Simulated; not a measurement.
# Phonons of LaHg (Pm-3m) against volume, part 2 of 2

Aim: how the phonons of LaHg (Pm-3m) shift with volume, and the thermal expansion that follows.

DFT PBEsol, scalar-relativistic, plane waves, PAW; PAW set soft_1.

So far, highest frequency on the path or at a solved wavevector (cm⁻¹): step 2 (response at finite wavevector) 108; step 4 (phonons at the other volume, volume ratio 0.97) 114.

## Step 5: Relaxing at another volume, volume ratio 1.03

The volume is scaled by 1.03 and held; symmetry leaves nothing to relax, so this is a single point. The modes can then be followed against volume.

File input.yaml:

```yaml
crystal:
  lattice:
    - [3.8743734759, 0.0, 0.0]
    - [0.0, 3.8743734759, 0.0]
    - [0.0, 0.0, 3.8743734759]
  atoms:
    - { symbol: La, position: [0.5, 0.5, 0.5] }
    - { symbol: Hg, position: [0.0, 0.0, 0.0] }
kpoints:
  mp_grid: { grid: [12, 12, 12] }
hamiltonian:
  xc: pbesol
  pseudopotentials: { kind: paw, paw: { folder: soft_1 }, xc_functional: pbe }
scf:
  occupations: { method: methfessel_paxton, width: 0.2 }
output:
  forces: true
  stress: true
  eigenvalues: true
```

Started as:

```console
$ dft run input.yaml --threads 4 --pin off --max-ram 10240MiB --backend cpu --events-out ev --progress --plain --runs-dir out
```

Numbers of over 12 decimals in the logs are rounded to 6 here.

What it wrote:

```text
[...]
Crystal: 2 atoms, lattice volume = 58.157 Å³
Basis set: ecut = 420 eV, 1141 PW (Γ), exchange–correlation on 54×54×54 points (8 copies of the dense FFT grid, shifted against one another)
Bands: 20, of which v1, the nominal top of the filled ones, is band 16 counted from 1 (15 counted from 0)
Symmetry: 48 space group operations
[...]
k-points: 84 of 1728
[...]
k-point 0: bands = [... 12 lower, 6.1725, 6.2852, 13.2290, 13.2290, 14.6722, 14.6722, 14.6722, 14.7758, ... 4 higher]
  k-point 1: bands = [... 12 lower, 6.1749, 6.3917, 13.2215, 13.2609, 14.6109, 14.6645, 14.6645, 14.7710, ... 4 higher]
  k-point 2: bands = [... 12 lower, 6.1815, 6.6993, 13.2007, 13.2181, 14.4725, 14.6327, 14.6327, 14.7581, ... 4 higher]
  k-point 83: bands = [... 12 lower, 6.5087, 10.4804, 11.1664, 11.1664, 11.1664, 14.8026, 14.8026, 14.8026, ... 4 higher]
[key lines of the parts left out:]
SCF converged after 9 iterations
Free energy (F): -19832.525855 eV
Fermi energy:    13.286598 eV
P = ⅓ Tr σ = -1.6041 GPa (-16.041 kbar)
```

Run time: 1.3 s. Hardware: 4 threads of AMD EPYC 9R14 (Zen 4), shared host; peak memory 0.49 GiB.

This step gave:

```
pressure        : -1.604 GPa
volume per atom : 29.08 Å³
```

The run ends at a pressure of -1.60 GPa.

## Step 6: Phonons at the other volume, volume ratio 1.03

The phonons are repeated at this volume on the same k and q meshes.

input.yaml: that of step 5 with these lines changed.

```diff
@@ -16,4 +16,11 @@
 output:
-  forces: true
-  stress: true
   eigenvalues: true
+phonons:
+  method: dfpt
+  qmesh: [4, 4, 4]
+  temperatures: { t_max: 1000, t_step: 50 }
+  qpath:
+    path:
+      - [[0.0, 0.0, 0.0], [0.0, 0.5, 0.0], [0.5, 0.5, 0.0], [0.0, 0.0, 0.0], [0.5, 0.5, 0.5], [0.0, 0.5, 0.0]]
+      - [[0.5, 0.5, 0.5], [0.5, 0.5, 0.0]]
+    npoints: 10
```

What it wrote:

```text
[...]
Crystal: 2 atoms, lattice volume = 58.157 Å³
Basis set: ecut = 420 eV, 1141 PW (Γ), exchange–correlation on 54×54×54 points (8 copies of the dense FFT grid, shifted against one another)
Bands: 20, of which v1, the nominal top of the filled ones, is band 16 counted from 1 (15 counted from 0)
Symmetry: 48 space group operations
k-points: 84 of 1728
[...]
k-point 83: bands = [... 12 lower, 6.5087, 10.4804, 11.1664, 11.1664, 11.1664, 14.8024, 14.8024, 14.8024, ... 12 higher]
[...]
ASR residual: 6.401e-5 → 0.000e0 eV/Å²; symmetrization residual: 2.920e-5 eV/Å²
  ASR residual per site (eV/Å²): 4.85e-5 6.40e-5
  Γ frequencies (cm⁻¹): 0.00 0.00 0.00 73.90 73.90 73.90
--- Phonons (arbitrary-q DFPT): 10 irreducible q on the 4×4×4 mesh ---
[...]
interpolated dispersion: 62 rows × 6 modes
[...]
[key lines of the parts left out:]
SCF converged after 12 iterations
Free energy (F): -19832.525855 eV
Fermi energy:    13.286588 eV
```

Wall time 5.8 min (4 threads); peak memory 3.6 GiB.

Numbers from this step:

```
sum-rule residual before enforcement                    : 6.40e-5 eV/Å²
lowest frequency on the path                            : -18.08 cm⁻¹
highest frequency on the path or at a solved wavevector : 102.8 cm⁻¹
highest optical mode at the zone centre (no LO-TO term) : 73.9 cm⁻¹
lowest optical zone-centre mode                         : 73.9 cm⁻¹
lowest mode on the q mesh (acoustic modes at Γ apart)   : -18.08 cm⁻¹
```

Frequencies (cm⁻¹) solved at each irreducible wavevector; negative means imaginary. Frequencies by wavevector, by row:

| q in reciprocal lattice units | star | mode 1 | mode 2 | mode 3 | mode 4 | mode 5 | mode 6 |
| --- | --- | --- | --- | --- | --- | --- | --- |
| 0 0 0 | 1 | 0 | 0 | 0 | 73.9 | 73.9 | 73.9 |
| 0 0 0.25 | 6 | 31.2 | 31.2 | 45.2 | 71.4 | 71.4 | 79.7 |
| 0 0 -0.5 | 3 | 49.4 | 49.4 | 60.2 | 67.3 | 67.3 | 84.5 |
| 0 0.25 0.25 | 12 | 17.6 | 37.9 | 52.2 | 65.9 | 80.5 | 81.7 |
| 0 0.25 -0.5 | 12 | 29.5 | 36.2 | 50.4 | 58.6 | 87.4 | 93.6 |
| 0 -0.5 -0.5 | 3 | -18.1 | -18.1 | 47.6 | 52.2 | 96.9 | 96.9 |
| 0.25 0.25 0.25 | 8 | 37.1 | 37.1 | 41.5 | 81.6 | 81.6 | 82 |
| 0.25 0.25 -0.5 | 12 | 20.2 | 39.6 | 49 | 80.8 | 83.7 | 95.5 |
| 0.25 -0.5 -0.5 | 6 | 34.2 | 34.2 | 52.3 | 70.9 | 100.5 | 100.5 |
| -0.5 -0.5 -0.5 | 1 | 52.4 | 52.4 | 52.4 | 102.8 | 102.8 | 102.8 |

The highest optical mode at the zone centre (no LO-TO term) is 73.9 cm⁻¹, -6.7 cm⁻¹ against the base run.

## Step 7: Grüneisen parameters

The Grüneisen parameter of a mode is minus the logarithmic change of its frequency with volume, −d ln ω / d ln V; weighted by heat capacity it gives the expansion.

This step gave:

| Property | Result |
| --- | --- |
| bulk modulus | 58 GPa |

The phonon branches at the labelled points (cm⁻¹):

| point | branch 1 | branch 2 | branch 3 | branch 4 | branch 5 | branch 6 |
| --- | --- | --- | --- | --- | --- | --- |
| Γ | 0 | 0 | 0 | 81 | 81 | 81 |
| X | 54 | 54 | 64 | 72 | 72 | 90 |
| M | -25 | -25 | 52 | 58 | 104 | 104 |
| Γ | 0 | 0 | 0 | 81 | 81 | 81 |
| R | 57 | 57 | 57 | 108 | 108 | 108 |
| X | 54 | 54 | 64 | 72 | 72 | 90 |
| jump to R | 57 | 57 | 57 | 108 | 108 | 108 |
| M | -25 | -25 | 52 | 58 | 104 | 104 |

The same for volume x 0.97:

| point | branch 1 | branch 2 | branch 3 | branch 4 | branch 5 | branch 6 |
| --- | --- | --- | --- | --- | --- | --- |
| Γ | 0 | 0 | 0 | 88 | 88 | 88 |
| X | 58 | 58 | 69 | 76 | 76 | 96 |
| M | -32 | -32 | 56 | 63 | 111 | 111 |
| Γ | 0 | 0 | 0 | 88 | 88 | 88 |
| R | 62 | 62 | 62 | 113 | 113 | 113 |
| X | 58 | 58 | 69 | 76 | 76 | 96 |
| R | 62 | 62 | 62 | 113 | 113 | 113 |
| M | -32 | -32 | 56 | 63 | 111 | 111 |

The same for volume x 1.03:

| point | branch 1 | branch 2 | branch 3 | branch 4 | branch 5 | branch 6 |
| --- | --- | --- | --- | --- | --- | --- |
| Γ | 0 | 0 | 0 | 74 | 74 | 74 |
| X | 49 | 49 | 60 | 67 | 67 | 84 |
| M | -18 | -18 | 48 | 52 | 97 | 97 |
| Γ | 0 | 0 | 0 | 74 | 74 | 74 |
| R | 52 | 52 | 52 | 103 | 103 | 103 |
| X | 49 | 49 | 60 | 67 | 67 | 84 |
| R | 52 | 52 | 52 | 103 | 103 | 103 |
| M | -18 | -18 | 48 | 52 | 97 | 97 |

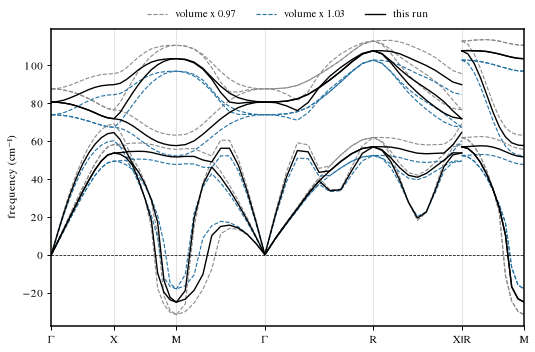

Phonon branches along the path; dashed: volume x 0.97 and volume x 1.03.

## Step 8: Summary of results

- bulk modulus: 58 GPa

**Reading.** No expansion is given, because modes are imaginary at one volume or more. The highest optical mode at Γ goes from 88 to 74 cm⁻¹ as the cell grows, a Grüneisen parameter of 2.83. Branches are matched by rank, so values near crossings are rough. With no gap, or one that is small against the smearing, the frequencies hang on the k mesh and the smearing, most of all near Kohn anomalies. The phonon runs are without spin polarisation, although the cell has an odd electron count. Spin-orbit coupling is left out, which can matter for the heavy elements here. The PAW files were made for PBE and serve the other functionals too.

[Logs are printed without paths, hosts, clocks, repeated set-up lines and the standing remarks that a program may print on its own settings, such as how far it seeks lower states.]

[Hosts, paths, dates, database ids (printed as entryN), source tags and the programs' standing remarks are cut or masked in the printed files.]
